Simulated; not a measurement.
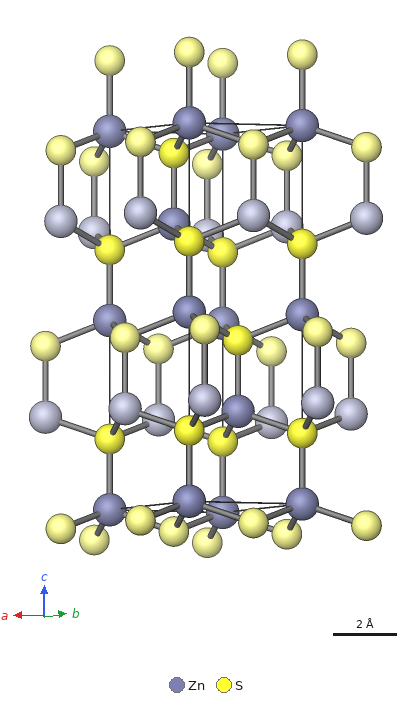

*The input geometry (ball-and-stick view of the cell of the calculation, seen at an oblique angle; neighbours outside the cell are drawn fainter).*

## Single-point calculation of ZnS

System: ZnS (P6₃mc, 8 atoms in the cell).
Method: DFT, r2SCAN, plane waves, PAW, no spin polarisation.

The structure derives from an entry of the Crystallography Open Database.

Input
```yaml
crystal:
  lattice:
    - [3.7418546051, 0.0, 0.0]
    - [-1.8709273026, 3.2405411453, 0.0]
    - [0.0, 0.0, 12.2586683531]
  atoms:
    - { symbol: Zn, position: [0.0, 0.0, 0.0001903828] }
    - { symbol: Zn, position: [0.0, 0.0, 0.5001903828] }
    - { symbol: Zn, position: [0.3333333333, 0.6666666667, 0.2500608066] }
    - { symbol: Zn, position: [0.6666666667, 0.3333333333, 0.7500608066] }
    - { symbol: S, position: [0.0, 0.0, 0.1871892179] }
    - { symbol: S, position: [0.0, 0.0, 0.6871892179] }
    - { symbol: S, position: [0.3333333333, 0.6666666667, 0.4375595927] }
    - { symbol: S, position: [0.6666666667, 0.3333333333, 0.9375595927] }
kpoints:
  mp_grid: { grid: [6, 6, 2] }
hamiltonian:
  xc: r2scan
scf:
  occupations: { method: gaussian, width: 0.05 }
  n_extra_bands: 32
output:
  forces: true
  eigenvalues: true
  stress: true
```

Hardware: 2 threads of AMD EPYC (Zen 5), 64 GiB of memory available, shared host.

Launched with:
```bash
dft run input.yaml --threads 2 --pin off --max-ram 5120MiB --backend cpu --events-out ev --progress --plain --runs-dir out
```

What the program printed
```
scf.n_extra_bands = 32 over 36 filled bands (N_el = 72.0): the run solves 68 bands
Engine: dft, x86_64-unknown-linux-gnu
Pseudopotentials: kind: paw
Pseudopotential: Zn, paw, valence charge 12, recommended cutoff 500 eV (meta_gga), Zn.paw
Pseudopotential: S, paw, valence charge 6, recommended cutoff 500 eV (meta_gga), S.paw
Functional definition: r2SCAN
  parameter k0 = 0.174
  parameter k1 = 0.065
  parameter a1 = 4.9479
  exchange = r2scan_x(k0 = k0, k1 = k1, a1 = a1)
  correlation = r2scan_c
Crystal: 8 atoms, lattice volume = 148.644 Å³
Basis set: ecut = 500 eV, 3765 PW (Γ), exchange–correlation on 120×120×360 points (64 copies of the dense FFT grid, shifted against one another)
Bands: 68, of which v1, the nominal top of the filled ones, is band 36 counted from 1 (35 counted from 0)
Symmetry: 12 space group operations
Space group: P63mc (ITA 186), of the structure as read, at distance tolerance 5.3e-5 Å
k-points: 14 of 72
Non-local potential: Zn, projectors of the file, l = 0: 2, l = 1: 2, l = 2: 3, l = 3: 1
Non-local potential: S, projectors of the file, l = 0: 2, l = 1: 2, l = 2: 2
PAW form: soft (Blöchl's): semilocal exchange-correlation on the pseudo side does not see the compensation charge
PAW frozen core: Zn, regenerated for the run's functional (the file was generated under x = pbe(κ = 0.804, μ = 0.2195149727645171), c = pbe(β = 0.06672455060314922))
PAW frozen core: S, regenerated for the run's functional (the file was generated under x = pbe(κ = 0.804, μ = 0.2195149727645171), c = pbe(β = 0.06672455060314922))
PAW one-centre angular grid: Zn, 590 points (default); XC on 261 of its mesh's 2673 points in the sphere
PAW one-centre angular grid: S, 302 points (default); XC on 160 Gauss nodes
Initial density: superposition of atomic densities (neutral atoms: chi_scale 0, normalization atom), corrected by the library's trained network
Initial wavefunctions: pseudopotential atomic-orbital guess
Functional: x = r2scan, c = r2scan; τ floored in thin density (d = 2e-4 eV/Å³)
SCF iter   1: F=—  HF=-16933.673440 eV  |F-HF|=—  |Δ(HF+E_count)|=         —  Δρ=1.59e-2  dr2=1.86e-1  dr2_τ=3.27e-2  ethr=1.77e-3  ⟨swp⟩=6.6  Hψ=4639  notcnv=0  defer=154
preconditioner: auto → Resta (q_TF=auto, 2.418 Å⁻¹)  ε∞=3.3  [insulator: Δε(μ)=2.973 eV  Ē_g=16.925 eV  σ=0.050 eV  W_gap=1.00  n_scr=38 (ndim 8)  ℏωp=25.8 eV  f_vac=0.024  D(μ)=0.00/eV (n_scr^D=0)  ε∞_Penn≈3.3]
SCF iter   2: F=—  HF=-16933.686660 eV  |F-HF|=—  |Δ(HF+E_count)|=   1.32e-2  Δρ=2.50e-3  dr2=6.18e-3  dr2_τ=1.07e-3  ethr=2.59e-4  ⟨swp⟩=2.0  Hψ=1636  notcnv=0  defer=366
SCF iter   3: F=—  HF=-16933.678634 eV  |F-HF|=—  |Δ(HF+E_count)|=   8.03e-3  Δρ=3.21e-3  dr2=6.97e-3  dr2_τ=4.96e-5  ethr=8.59e-6  ⟨swp⟩=2.0  Hψ=1114  notcnv=0  defer=366
SCF iter   4: F=—  HF=-16933.678401 eV  |F-HF|=—  |Δ(HF+E_count)|=   2.33e-4  Δρ=5.04e-4  dr2=2.03e-4  dr2_τ=1.12e-5  ethr=8.59e-6  ⟨swp⟩=2.0  Hψ=990  notcnv=0  defer=366
SCF iter   5: F=—  HF=-16933.678442 eV  |F-HF|=—  |Δ(HF+E_count)|=   4.07e-5  Δρ=1.18e-4  dr2=1.65e-5  dr2_τ=5.62e-7  ethr=2.82e-7  ⟨swp⟩=2.3  Hψ=1097  notcnv=0  defer=366
SCF iter   6: F=—  HF=-16933.678477 eV  |F-HF|=—  |Δ(HF+E_count)|=   3.52e-5  Δρ=3.55e-5  dr2=1.04e-6  dr2_τ=1.07e-8  ethr=2.30e-8  ⟨swp⟩=2.4  Hψ=1096  notcnv=0  defer=366
SCF iter   7: F=—  HF=-16933.678477 eV  |F-HF|=—  |Δ(HF+E_count)|=   4.92e-7  Δρ=2.19e-5  dr2=4.23e-7  dr2_τ=3.61e-9  ethr=1.39e-10  ⟨swp⟩=12.6  Hψ=6069  notcnv=0
SCF iter   8: F=-16933.678477 eV  HF=-16933.678477 eV  |F-HF|=1.15e-8  |Δ(HF+E_count)|=   2.50e-7  Δρ=3.71e-6  dr2=1.59e-8  dr2_τ=3.86e-10  ethr=1.39e-10  ⟨swp⟩=4.0  Hψ=3703  notcnv=0
SCF 1 converged in 8 iterations: F = -16933.678477 eV  dr2 = 1.59e-8
  greatest PAW one-centre occupation: 0.982 electrons in one spin orbital (limit 2), on the Zn atom at site 3 (counted from 0), in its partial waves of l = 2
```

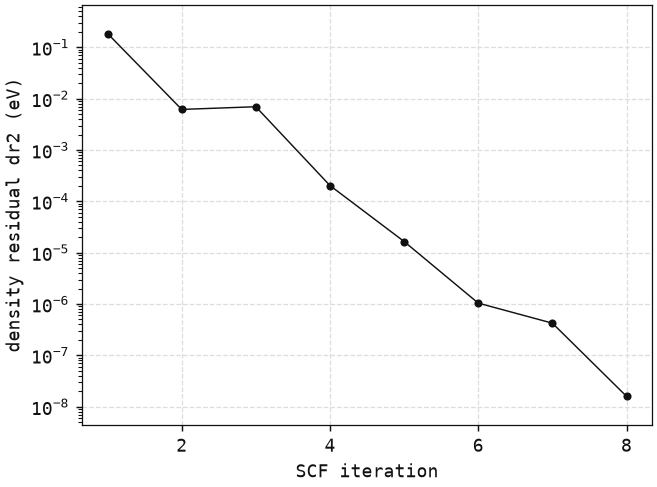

*Convergence of the self-consistent field: density residual dr2 against the SCF iteration.*

The residual falls almost steadily, with no more than small rises.

```
SCF converged after 8 iterations
Free energy (F): -16933.678477 eV
Harris-Foulkes:  -16933.678477 eV  (|F-HF|=1.15e-8)
Internal energy: -16933.678477 eV  (E = F + TS)
E sigma→0 (E₀):  -16933.678477 eV
Fermi energy:    7.825294 eV
--- Per-component energies (eV) ---
  E_band       = 32.243640
  E_kinetic    = 956.223226
  E_local      = -8035.146914  (includes V_loc(G=0)·N_el)
  E_nonlocal   = 2584.609343
  E_hartree    = 3376.945521
  E_xc         = -866.614831
  E_vxc        = -597.733605  (∫ρ·V_xc dr)
  E_paw        = -9836.966562  (= ΣΔE_a)
  E_vpaw       = -1659.135791  (= ΣTr[D̂ρ^β])
  E_aug_tail   = -0.000131  (compensation charges beyond the density's cutoff)
  E_vtau       = 29.535740  (kinetic-family band-sum trace: ∫τ·v_τ [+ j·A + Jᵃ·Aᵃ] dr)
  E_ewald      = -5111.558586
  E_core_change = -1.169542  (= ΣΔE_core)
  E_smearing   = -0.000000  (= −TS)
  E_closure    = 0.000000  (closes the sum)
  Σ components = -16933.678477   (vs F -16933.678477, Δ=0.00e0)
--- Forces (eV/Å), atoms counted from 1 ---
  atom   1  Zn    -0.00000000    -0.00000000     0.00462309
  atom   2  Zn     0.00000000    -0.00000000     0.00462309
  atom   3  Zn    -0.00000000    -0.00000000     0.01243695
  atom   4  Zn     0.00000000     0.00000000     0.01243695
  atom   5  S      0.00000000    -0.00000000    -0.00472586
  atom   6  S     -0.00000000     0.00000000    -0.00472586
  atom   7  S     -0.00000000     0.00000000    -0.01232754
  atom   8  S      0.00000000    -0.00000000    -0.01232754
  max |Σ_I F_I| component: 1.33e-5 eV/Å
--- Stress (GPa, compression-positive) ---
        4.605555      -0.000000      -0.000000
       -0.000000       4.605555      -0.000000
        0.000000       0.000000       4.547603
  P = ⅓ Tr σ = 4.5862 GPa (45.862 kbar)
--- Band table (eV; the first three rows and the last of 14) ---
  k-point 0: bands = ["-7.8137", "-7.3396", "-7.3244", "-6.7490", "-0.4322", "-0.4233", "-0.4233", "-0.4175", "-0.3940", "-0.3759", "-0.3759", "-0.3483", "-0.3483", "-0.3035", "-0.3035", "0.1616", "0.1616", "0.1703", "0.1703", "0.2047", "0.2047", "0.2237", "0.2237", "0.3665", "0.5262", "3.2992", "3.3247", "5.3389", "5.3389", "5.7977", "5.7977", "5.8098", "5.8098", "6.2805", "6.3316", "6.3316", "9.3184", "10.1431", "10.4183", "10.6923", "13.0865", "13.0865", "13.2084", "13.3896", "13.3896", "13.8148", "13.9015", "13.9517", "13.9517", "14.0789", "14.0789", "16.2370", "17.3090", "17.3090", "17.7243", "17.7243", "18.3986", "19.0963", "19.2487", "19.2487", "19.5665", "20.0727", "20.0727", "20.6989", "20.7253", "21.9776", "21.9776", "22.5808"]
  k-point 1: bands = ["-7.6807", "-7.6807", "-6.9333", "-6.9333", "-0.4385", "-0.4385", "-0.4060", "-0.4060", "-0.4060", "-0.4060", "-0.3196", "-0.3196", "-0.3196", "-0.3196", "-0.1856", "-0.1856", "0.1660", "0.1660", "0.1660", "0.1660", "0.2143", "0.2143", "0.2143", "0.2143", "1.6396", "1.6396", "5.1610", "5.1610", "5.4702", "5.4702", "5.4702", "5.4702", "6.1683", "6.1683", "6.1683", "6.1683", "10.1257", "10.1257", "10.2983", "10.2983", "13.0658", "13.0658", "13.2600", "13.2600", "13.2600", "13.2600", "13.9625", "13.9625", "13.9625", "13.9625", "15.4468", "15.4468", "17.7559", "17.7559", "17.7559", "17.7559", "18.8196", "18.8196", "19.1279", "19.1279", "19.1279", "19.1279", "19.8238", "19.8238", "21.7570", "21.7570", "23.3335", "23.3335"]
  k-point 2: bands = ["-7.6070", "-7.1689", "-7.1537", "-6.6360", "-0.4542", "-0.4377", "-0.4033", "-0.3889", "-0.3822", "-0.3248", "-0.3207", "-0.3076", "-0.2970", "-0.2721", "-0.2410", "0.1139", "0.1334", "0.1502", "0.1760", "0.1846", "0.2033", "0.2080", "0.2357", "0.4625", "0.8124", "3.1874", "3.2209", "4.0943", "4.7098", "4.7930", "4.8883", "5.0766", "5.4384", "5.4459", "6.0151", "6.0811", "10.4028", "11.0617", "11.3026", "11.7048", "12.3745", "12.4272", "12.8989", "13.5593", "13.5781", "13.6514", "13.9755", "14.2053", "14.5393", "14.8576", "15.1061", "15.3650", "16.3553", "16.6460", "18.0758", "18.2170", "18.4152", "18.7706", "19.5451", "20.2556", "20.5609", "20.8110", "21.0899", "21.4432", "21.9075", "22.5098", "22.7198", "23.0923"]
  k-point 13: bands = ["-6.4844", "-6.4844", "-6.4646", "-6.4646", "-0.3513", "-0.3513", "-0.2165", "-0.2165", "-0.1950", "-0.1950", "-0.1320", "-0.1320", "0.0517", "0.0517", "0.1076", "0.1076", "0.1482", "0.1482", "0.1846", "0.1846", "0.4895", "0.4895", "0.5173", "0.5173", "1.2664", "1.2664", "1.4657", "1.4657", "2.6473", "2.6473", "3.2698", "3.2698", "4.2985", "4.2985", "4.5074", "4.5074", "10.9826", "10.9826", "12.2010", "12.2010", "13.1192", "13.1192", "13.5935", "13.5935", "14.5116", "14.5116", "15.0557", "15.0557", "16.1558", "16.1558", "16.7611", "16.7611", "17.5972", "17.5972", "18.0343", "18.0343", "19.2432", "19.2432", "20.7380", "20.7380", "21.0784", "21.0784", "23.6231", "23.6231", "24.4082", "24.4082", "24.5983", "24.5983"]
```

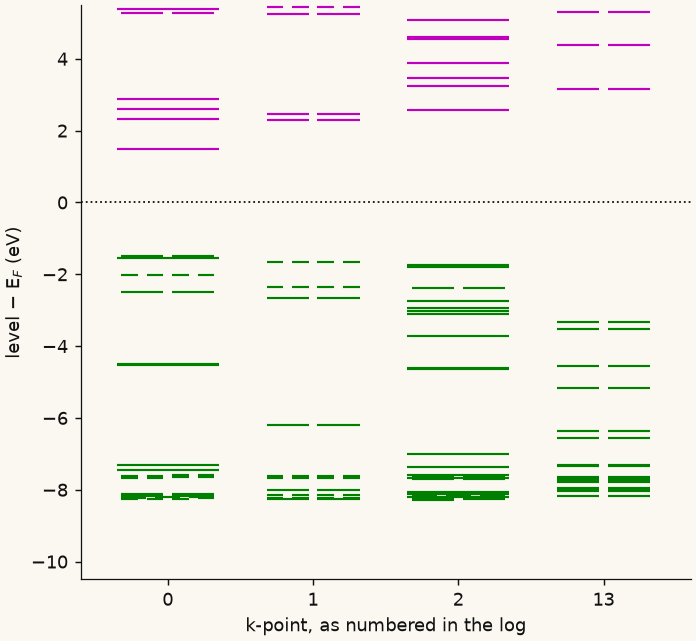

*Kohn–Sham levels near the Fermi level (dotted) at the few k-points that the log prints; levels within 0.02 eV of each other stand side by side.*

Among these points the highest filled and lowest empty levels are 2.99 eV apart, which is the gap on the mesh.

Key numbers

```json
{"quantity": "outcome", "value": "converged"}
{"quantity": "space group (tolerance 0.01 Å)", "value": "P6₃mc (186)"}
{"quantity": "electrons treated", "value": "72"}
{"quantity": "free energy", "value": "−16933.6785 eV"}
{"quantity": "Fermi energy", "value": "7.825 eV"}
{"quantity": "gap on the k-point mesh", "value": "2.99 eV"}
{"quantity": "pressure", "value": "4.59 GPa"}
{"quantity": "largest force (length of the vector)", "value": "0.012 eV/Å"}
{"quantity": "wall time", "value": "4.4 s (CPU time 8.2 s)"}
{"quantity": "peak memory", "value": "0.76 GiB"}
```

Settings chosen away from the usual ones: scf.n_extra_bands set to 32; hamiltonian.xc set to r2scan (from lda); basis.ecutwfc removed.
